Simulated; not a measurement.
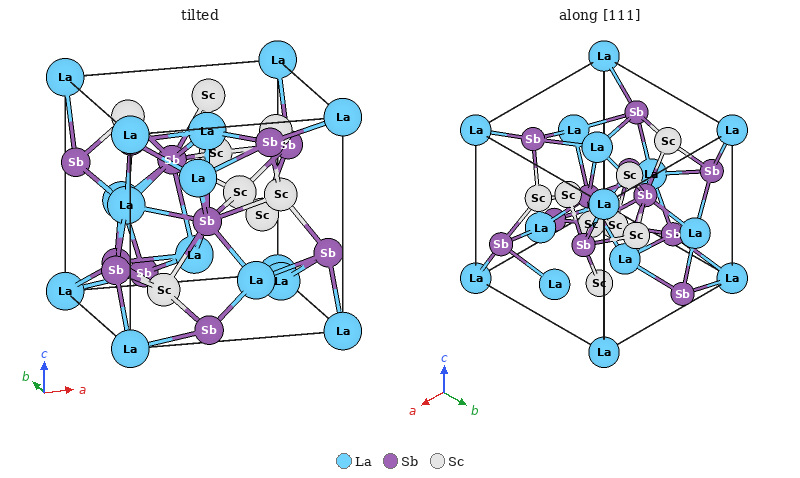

Structure drawing (ball-and-stick), viewed slightly off an axis and along [111]. Lines trace the edges of the simulation cell. Cell: a = 8.740 Å, b = 8.740 Å, c = 8.740 Å, α = 90.00°, β = 90.00°, γ = 90.00°.

The structure is one of LaScSb. No point symmetry survives, so the space group is P1. The atoms show no order inside the cell. With Z = 8, the cell contains 8 La, 8 Sc, 8 Sb.

The structure comes from a structure listed in the Materials Project. Earlier steps of the study may have refined or changed the cell and positions. A calculation with the program used it as input.

The PBEsol single point behind this (24 atoms in its input) took 67 s on 8 threads of Arm Neoverse V1, with a peak memory of 6.3 GiB. The host was shared with other jobs. The program was a development build.
